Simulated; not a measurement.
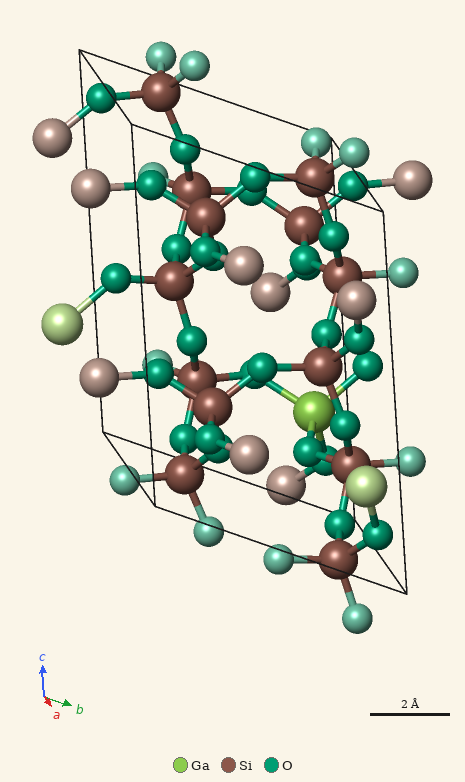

Figure 1. The input geometry (ball-and-stick view of the reduced cell, seen slightly off an axis; neighbours outside the cell are drawn fainter). An atom can appear more than once, as a periodic image.

GaSi11O24: field-gradient calculation (part 1 of 3)

The run: field-gradient calculation of GaSi11O24 (defect cell, 36 atoms in the cell). Method and program: DFT, PBE, plane waves, PAW, spin-polarised.

**The input**
```yaml
crystal:
  lattice:
    - [-7.3737, 4.2572076799, 5.4091]
    - [7.3737, -4.2572076799, 5.4091]
    - [2.4579, 4.2572076799, -5.4091]
  atoms:
    - { symbol: Ga, position: [0.1697172834, 0.4447429089, 0.2789249313], spin: 1.0 }
    - { symbol: Si, position: [0.6763181576, 0.9444374392, 0.2828383853] }
    - { symbol: Si, position: [0.6580710103, 0.4286706641, 0.7570788916] }
    - { symbol: Si, position: [0.1628644101, 0.9265152131, 0.7619159169] }
    - { symbol: Si, position: [0.5922489718, 0.3292003635, 0.2607267996] }
    - { symbol: Si, position: [0.0969886141, 0.821110337, 0.2592829131] }
    - { symbol: Si, position: [0.1106086943, 0.3371639349, 0.7710852235] }
    - { symbol: Si, position: [0.6161993906, 0.8512560119, 0.7911618886] }
    - { symbol: Si, position: [0.2253513578, 0.2188919251, 0.4487103359] }
    - { symbol: Si, position: [0.7308294241, 0.7329005837, 0.4681221853] }
    - { symbol: Si, position: [0.7265532518, 0.2376582391, 0.9619036461] }
    - { symbol: Si, position: [0.2387890519, 0.7329410163, 0.9695374581] }
    - { symbol: O, position: [0.6409493907, 0.5091310028, 0.2714281489] }
    - { symbol: O, position: [0.155264533, 0.003656834, 0.2719837931] }
    - { symbol: O, position: [0.1590185828, 0.5137538286, 0.7711670197] }
    - { symbol: O, position: [0.6621070778, 0.0243503067, 0.7837183529] }
    - { symbol: O, position: [0.4651899784, 0.4024494678, 0.6432615958] }
    - { symbol: O, position: [0.9701061931, 0.8982071316, 0.653566062] }
    - { symbol: O, position: [0.960648039, 0.4245186573, 0.1535003884] }
    - { symbol: O, position: [0.4800796831, 0.91168048, 0.1708234572] }
    - { symbol: O, position: [0.7024734846, 0.4071154254, 0.5612018588] }
    - { symbol: O, position: [0.2024079859, 0.9013236317, 0.5606093747] }
    - { symbol: O, position: [0.2383442065, 0.4298845641, 0.0789013034] }
    - { symbol: O, position: [0.7302008038, 0.9363658185, 0.0973841027] }
    - { symbol: O, position: [0.1005601917, 0.2300380538, 0.2428766982] }
    - { symbol: O, position: [0.6302686186, 0.7680796331, 0.2798931011] }
    - { symbol: O, position: [0.6023736883, 0.2509219171, 0.75616695] }
    - { symbol: O, position: [0.1264818992, 0.7600609956, 0.7782293494] }
    - { symbol: O, position: [0.6877189781, 0.7588643952, 0.6663663569] }
    - { symbol: O, position: [0.1773692867, 0.2398978718, 0.6416359833] }
    - { symbol: O, position: [0.1815293862, 0.7395918988, 0.1507025272] }
    - { symbol: O, position: [0.672891101, 0.2455054217, 0.146700868] }
    - { symbol: O, position: [0.3813320413, 0.6880341026, 0.6242680878] }
    - { symbol: O, position: [0.8704683409, 0.1651338333, 0.5877455237] }
    - { symbol: O, position: [0.8549334481, 0.6492101116, 0.0591077379] }
    - { symbol: O, position: [0.3527092258, 0.1503494926, 0.0610520788] }
  symmetry: { detect: false }
magnetization:
  spin_polarized: true
kpoints:
  mp_grid: { grid: [3, 3, 4] }
scf:
  occupations: { method: fermi_dirac, width: 0.01 }
hamiltonian:
  xc: pbe
  pseudopotentials: { kind: paw }
output:
  forces: true
  stress: true
  populations: true
  efg:
    quadrupole_moments_barn: { Ga: 0.107, O: -0.02558 }
    contact_densities: true
basis:
  ecutrho_ratio: 6
```

Hardware: 4 threads of Arm Neoverse N1, 24 GiB of memory available, shared host.

Launched with:
```bash
dft run input.yaml --threads 4 --pin off --max-ram 10240MiB --backend cpu --events-out ev --progress --plain --runs-dir out
```

**Output**
```
Engine: dft, aarch64-unknown-linux-gnu
Pseudopotentials: kind: paw
Pseudopotential: Ga, paw, valence charge 13, recommended cutoff 420 eV (normal), Ga.paw
Pseudopotential: Si, paw, valence charge 4, recommended cutoff 420 eV (normal), Si.paw
Pseudopotential: O, paw, valence charge 6, recommended cutoff 420 eV (normal), O.paw
Functional definition: PBE
  parameter kappa = 0.804
  parameter beta = 0.06672455060314922
  exchange = pbe_x(kappa = kappa, mu = beta*pi^2/3)
  correlation = pbe_c(beta = beta)
Crystal: 36 atoms, lattice volume = 452.798 Å³
Basis set: ecut = 420 eV, 8907 PW (Γ), exchange–correlation on 180×180×120 points (8 copies of the dense FFT grid, shifted against one another)
Bands: 137, of which v1, the nominal top of the filled ones, is band 101 counted from 1 (100 counted from 0)
Symmetry: 1 space group operations
k-points: 19 of 36 (time reversal used)
Non-local potential: Ga, projectors of the file, l = 0: 2, l = 1: 2, l = 2: 3, l = 3: 1
Non-local potential: Si, projectors of the file, l = 0: 2, l = 1: 2, l = 2: 2
Non-local potential: O, projectors of the file, l = 0: 2, l = 1: 2, l = 2: 1
PAW form: soft (Blöchl's): semilocal exchange-correlation on the pseudo side does not see the compensation charge
PAW one-centre angular grid: Ga, 590 points (default); XC on 64 Gauss nodes
PAW one-centre angular grid: Si, 110 points (default); XC on 64 Gauss nodes
PAW one-centre angular grid: O, 110 points (default); XC on 64 Gauss nodes
Initial density: superposition of atomic densities (chi_scale 0.1, normalization cell, long waves kept (reshape's long-wave potential 0.38 eV rms))
Starting moments: Σ|m| = 1 μB on 1 of 36 sites
Initial wavefunctions: pseudopotential atomic-orbital guess
Functional: x = pbe(κ = 0.804, μ = 0.2195149727645171), c = pbe(β = 0.06672455060314922)
SCF iter   1: F=—  HF=-24449.412733 eV  |F-HF|=—  |Δ(HF+E_count)|=         —  Δρ=7.22e-2 (↑6.02e-2 ↓7.22e-2)  dr2=6.68e1  dr2_m=2.14e0  M=0.007 μB ∫|m|=0.076 μB  β_m=0.30  ethr=3.10e-3  ⟨swp⟩=6.0  Hψ=22292  notcnv=0  defer=330
preconditioner: auto → Kerker (q_TF=auto, 2.383 Å⁻¹)  [metal: Δε(μ)=0.000 eV  Ē_g=18.086 eV  σ=0.010 eV  W_gap=0.01  n_scr=104 (ndim 8)  ℏωp=24.7 eV  f_vac=0.007  D(μ)=41.02/eV (n_scr^D=498)]
spin=Collinear: Kerker preconditioning applied to the charge; magnetization (m = ρ↑ − ρ↓) channel mixes plain (no charge-response kernel on spin).
SCF iter   2: F=—  HF=-24436.087769 eV  |F-HF|=—  |Δ(HF+E_count)|=    1.33e1  Δρ=4.29e-2 (↑3.33e-2 ↓4.29e-2)  dr2=2.37e1  dr2_m=1.05e0  M=0.013 μB ∫|m|=0.066 μB  β_m=0.30  ethr=3.10e-3  ⟨swp⟩=2.7  Hψ=10360  notcnv=0  defer=1185
SCF iter   3: F=—  HF=-24430.684996 eV  |F-HF|=—  |Δ(HF+E_count)|=    5.40e0  Δρ=2.25e-2 (↑1.83e-2 ↓2.25e-2)  dr2=4.65e0  dr2_m=5.16e-1  M=0.029 μB ∫|m|=0.058 μB  β_m=0.30  ethr=3.10e-3  ⟨swp⟩=3.3  Hψ=8214  notcnv=0  defer=1185
SCF iter   4: F=—  HF=-24430.258956 eV  |F-HF|=—  |Δ(HF+E_count)|=   4.26e-1  Δρ=1.43e-2 (↑1.20e-2 ↓1.43e-2)  dr2=2.06e0  dr2_m=2.56e-1  M=0.030 μB ∫|m|=0.046 μB  β_m=0.30  ethr=2.31e-3  ⟨swp⟩=2.1  Hψ=6164  notcnv=0  defer=1190
SCF iter   5: F=—  HF=-24430.029080 eV  |F-HF|=—  |Δ(HF+E_count)|=   2.30e-1  Δρ=7.41e-3 (↑7.41e-3 ↓6.26e-3)  dr2=6.41e-1  dr2_m=1.27e-1  M=0.033 μB ∫|m|=0.042 μB  β_m=0.30  ethr=1.03e-3  ⟨swp⟩=3.0  Hψ=7194  notcnv=0  defer=1190
SCF iter   6: F=—  HF=-24430.026235 eV  |F-HF|=—  |Δ(HF+E_count)|=   2.84e-3  Δρ=5.92e-3 (↑5.92e-3 ↓4.55e-3)  dr2=3.11e-1  dr2_m=6.28e-2  M=0.043 μB ∫|m|=0.047 μB  β_m=0.30  ethr=3.19e-4  ⟨swp⟩=2.0  Hψ=6077  notcnv=0  defer=1188
Mixer restart at iter 6: flushing history
spin-set hold released at iteration 6 (site moments contracting): the magnetisation degrees of freedom join the quasi-Newton model from the next iteration; the mixer history was flushed
SCF iter   7: F=—  HF=-24430.038815 eV  |F-HF|=—  |Δ(HF+E_count)|=   1.26e-2  Δρ=4.36e-3 (↑4.36e-3 ↓3.35e-3)  dr2=2.35e-1  dr2_m=3.14e-2  M=0.067 μB ∫|m|=0.069 μB  β_m=0.65  ethr=1.55e-4  ⟨swp⟩=1.1  Hψ=4022  notcnv=0  defer=1188
SCF iter   8: F=—  HF=-24430.144048 eV  |F-HF|=—  |Δ(HF+E_count)|=   1.05e-1  Δρ=8.61e-3 (↑5.54e-3 ↓8.61e-3)  dr2=1.02e0  dr2_m=1.59e-2  M=0.276 μB ∫|m|=0.279 μB  β_m=0.36  ethr=1.17e-4  ⟨swp⟩=3.1  Hψ=7389  notcnv=0  defer=1188  recentre
SCF iter   9: F=—  HF=-24430.066674 eV  |F-HF|=—  |Δ(HF+E_count)|=   7.74e-2  Δρ=2.11e-3 (↑1.99e-3 ↓2.11e-3)  dr2=9.28e-2  dr2_m=1.18e-2  M=0.384 μB ∫|m|=0.386 μB  β_m=0.70  ethr=1.17e-4  ⟨swp⟩=2.2  Hψ=6537  notcnv=0  defer=1190
SCF iter  10: F=—  HF=-24430.088569 eV  |F-HF|=—  |Δ(HF+E_count)|=   2.19e-2  Δρ=4.00e-3 (↑3.25e-3 ↓4.00e-3)  dr2=3.18e-2  dr2_m=5.11e-2  M=0.957 μB ∫|m|=0.967 μB  β_m=0.85  ethr=4.61e-5  ⟨swp⟩=2.9  Hψ=6625  notcnv=0  defer=1190
SCF iter  11: F=—  HF=-24430.116674 eV  |F-HF|=—  |Δ(HF+E_count)|=   2.81e-2  Δρ=3.02e-3 (↑1.52e-3 ↓3.02e-3)  dr2=4.42e-2  dr2_m=1.62e-2  M=1.000 μB ∫|m|=1.046 μB  β_m=0.93  ethr=1.58e-5  ⟨swp⟩=2.3  Hψ=7854  notcnv=0  defer=1190
SCF iter  12: F=—  HF=-24430.129243 eV  |F-HF|=—  |Δ(HF+E_count)|=   1.26e-2  Δρ=4.17e-3 (↑1.23e-3 ↓4.17e-3)  dr2=1.12e-1  dr2_m=1.40e-2  M=1.000 μB ∫|m|=1.100 μB  β_m=0.69  ethr=1.58e-5  ⟨swp⟩=3.0  Hψ=7996  notcnv=0  defer=1190
SCF iter  13: F=—  HF=-24430.116886 eV  |F-HF|=—  |Δ(HF+E_count)|=   1.24e-2  Δρ=1.46e-3 (↑1.30e-3 ↓1.46e-3)  dr2=1.36e-2  dr2_m=6.02e-3  M=1.000 μB ∫|m|=1.119 μB  β_m=0.69  ethr=1.58e-5  ⟨swp⟩=2.9  Hψ=7403  notcnv=0  defer=1190
SCF iter  14: F=—  HF=-24430.119190 eV  |F-HF|=—  |Δ(HF+E_count)|=   2.30e-3  Δρ=7.56e-4 (↑7.56e-4 ↓6.44e-4)  dr2=2.60e-3  dr2_m=1.80e-3  M=1.000 μB ∫|m|=1.105 μB  β_m=0.81  ethr=6.75e-6  ⟨swp⟩=1.8  Hψ=4183  notcnv=0  defer=1190
SCF iter  15: F=—  HF=-24430.120517 eV  |F-HF|=—  |Δ(HF+E_count)|=   1.33e-3  Δρ=1.24e-3 (↑3.85e-4 ↓1.24e-3)  dr2=6.03e-3  dr2_m=2.37e-3  M=1.000 μB ∫|m|=1.096 μB  β_m=0.91  ethr=1.29e-6  ⟨swp⟩=2.2  Hψ=7123  notcnv=0  defer=1190
SCF iter  16: F=—  HF=-24430.120851 eV  |F-HF|=—  |Δ(HF+E_count)|=   3.34e-4  Δρ=1.09e-3 (↑2.56e-4 ↓1.09e-3)  dr2=6.17e-3  dr2_m=1.56e-3  M=1.000 μB ∫|m|=1.094 μB  β_m=0.95  ethr=1.29e-6  ⟨swp⟩=1.7  Hψ=5598  notcnv=0  defer=1190
SCF iter  17: F=—  HF=-24430.120790 eV  |F-HF|=—  |Δ(HF+E_count)|=   6.05e-5  Δρ=7.40e-4 (↑3.23e-4 ↓7.40e-4)  dr2=3.40e-3  dr2_m=7.41e-4  M=1.000 μB ∫|m|=1.097 μB  β_m=0.79  ethr=1.29e-6  ⟨swp⟩=2.1  Hψ=7025  notcnv=0  defer=1190
SCF iter  18: F=—  HF=-24430.120864 eV  |F-HF|=—  |Δ(HF+E_count)|=   7.41e-5  Δρ=5.10e-4 (↑1.17e-4 ↓5.10e-4)  dr2=1.71e-3  dr2_m=2.80e-4  M=1.000 μB ∫|m|=1.092 μB  β_m=0.84  ethr=1.29e-6  ⟨swp⟩=2.0  Hψ=4435  notcnv=0  defer=1190
SCF iter  19: F=—  HF=-24430.120815 eV  |F-HF|=—  |Δ(HF+E_count)|=   4.91e-5  Δρ=1.65e-4 (↑4.09e-5 ↓1.65e-4)  dr2=2.83e-4  dr2_m=2.58e-5  M=1.000 μB ∫|m|=1.090 μB  β_m=0.79  ethr=8.50e-7  ⟨swp⟩=2.0  Hψ=4311  notcnv=0  defer=1190
SCF iter  20: F=—  HF=-24430.120796 eV  |F-HF|=—  |Δ(HF+E_count)|=   1.94e-5  Δρ=5.55e-5 (↑2.85e-5 ↓5.55e-5)  dr2=5.03e-5  dr2_m=2.57e-6  M=1.000 μB ∫|m|=1.089 μB  β_m=0.71  ethr=1.41e-7  ⟨swp⟩=2.1  Hψ=5504  notcnv=0  defer=1190
SCF iter  21: F=—  HF=-24430.120867 eV  |F-HF|=—  |Δ(HF+E_count)|=   7.07e-5  Δρ=7.47e-5 (↑1.60e-5 ↓7.47e-5)  dr2=3.32e-5  dr2_m=5.67e-6  M=1.000 μB ∫|m|=1.088 μB  β_m=0.71  ethr=2.50e-8  ⟨swp⟩=2.1  Hψ=7728  notcnv=0  defer=1190
SCF iter  22: F=—  HF=-24430.120866 eV  |F-HF|=—  |Δ(HF+E_count)|=   5.29e-7  Δρ=3.59e-5 (↑1.25e-5 ↓3.59e-5)  dr2=1.54e-5  dr2_m=1.26e-6  M=1.000 μB ∫|m|=1.088 μB  β_m=0.77  ethr=1.65e-8  ⟨swp⟩=2.0  Hψ=6940  notcnv=0  defer=1190
SCF iter  23: F=—  HF=-24430.120866 eV  |F-HF|=—  |Δ(HF+E_count)|=   2.58e-7  Δρ=3.82e-5 (↑1.04e-5 ↓3.82e-5)  dr2=1.33e-5  dr2_m=1.17e-6  M=1.000 μB ∫|m|=1.088 μB  β_m=0.62  ethr=7.65e-9  ⟨swp⟩=2.0  Hψ=6892  notcnv=0  defer=1190
SCF iter  24: F=—  HF=-24430.120865 eV  |F-HF|=—  |Δ(HF+E_count)|=   8.62e-7  Δρ=1.17e-5 (↑4.89e-6 ↓1.17e-5)  dr2=2.67e-6  dr2_m=9.00e-8  M=1.000 μB ∫|m|=1.088 μB  β_m=0.81  ethr=6.64e-9  ⟨swp⟩=1.0  Hψ=4016  notcnv=0  defer=1190
SCF iter  25: F=—  HF=-24430.120865 eV  |F-HF|=—  |Δ(HF+E_count)|=   1.48e-7  Δρ=9.07e-6 (↑3.77e-6 ↓9.07e-6)  dr2=1.11e-6  dr2_m=5.42e-8  M=1.000 μB ∫|m|=1.088 μB  β_m=0.69  ethr=1.33e-9  ⟨swp⟩=2.4  Hψ=6774  notcnv=0  defer=1190
SCF iter  26: F=—  HF=-24430.120865 eV  |F-HF|=—  |Δ(HF+E_count)|=   1.06e-7  Δρ=1.23e-5 (↑1.65e-6 ↓1.23e-5)  dr2=1.12e-6  dr2_m=1.38e-7  M=1.000 μB ∫|m|=1.088 μB  β_m=0.57  ethr=5.55e-10  ⟨swp⟩=2.0  Hψ=6898  notcnv=0  defer=1190
SCF iter  27: F=—  HF=-24430.120865 eV  |F-HF|=—  |Δ(HF+E_count)|=   8.05e-8  Δρ=2.74e-6 (↑1.04e-6 ↓2.74e-6)  dr2=1.18e-7  dr2_m=6.81e-9  M=1.000 μB ∫|m|=1.088 μB  β_m=0.58  ethr=5.55e-10  ⟨swp⟩=1.0  Hψ=4016  notcnv=0  defer=1190
SCF iter  28: F=—  HF=-24430.120865 eV  |F-HF|=—  |Δ(HF+E_count)|=   7.52e-9  Δρ=4.66e-6 (↑6.91e-7 ↓4.66e-6)  dr2=1.32e-7  dr2_m=2.27e-8  M=1.000 μB ∫|m|=1.088 μB  β_m=0.54  ethr=4.98e-11  ⟨swp⟩=14.0  Hψ=29220  notcnv=0
SCF iter  29: F=—  HF=-24430.120865 eV  |F-HF|=—  |Δ(HF+E_count)|=   3.21e-9  Δρ=1.69e-6 (↑5.02e-7 ↓1.69e-6)  dr2=2.56e-8  dr2_m=3.20e-9  M=1.000 μB ∫|m|=1.088 μB  β_m=0.77  ethr=4.98e-11  ⟨swp⟩=2.0  Hψ=12314  notcnv=0
SCF iter  30: F=—  HF=-24430.120865 eV  |F-HF|=—  |Δ(HF+E_count)|=   4.42e-9  Δρ=8.90e-7 (↑3.21e-7 ↓8.90e-7)  dr2=6.02e-9  dr2_m=7.39e-10  M=1.000 μB ∫|m|=1.088 μB  β_m=0.73  ethr=1.27e-11  ⟨swp⟩=2.8  Hψ=10159  notcnv=0
SCF iter  31: F=-24430.120865 eV  HF=-24430.120865 eV  |F-HF|=1.67e-9  |Δ(HF+E_count)|=  5.82e-11  Δρ=4.89e-7 (↑1.62e-7 ↓4.89e-7)  dr2=2.62e-9  dr2_m=2.42e-10  M=1.000 μB ∫|m|=1.088 μB  ethr=3.00e-12  ⟨swp⟩=2.0  Hψ=9173  notcnv=0
SCF 1 converged in 31 iterations: F = -24430.120865 eV  dr2 = 2.62e-9
  greatest PAW one-centre occupation: 0.996 electrons in one spin orbital (limit 2), on the Ga atom at site 0 (counted from 0), in its partial waves of l = 2
```

Time and hardware: the run behind this (36 atoms in its input) took 7.9 min (wall time) on 4 threads of Arm Neoverse N1. The machine was shared with other jobs. The program was a development build.
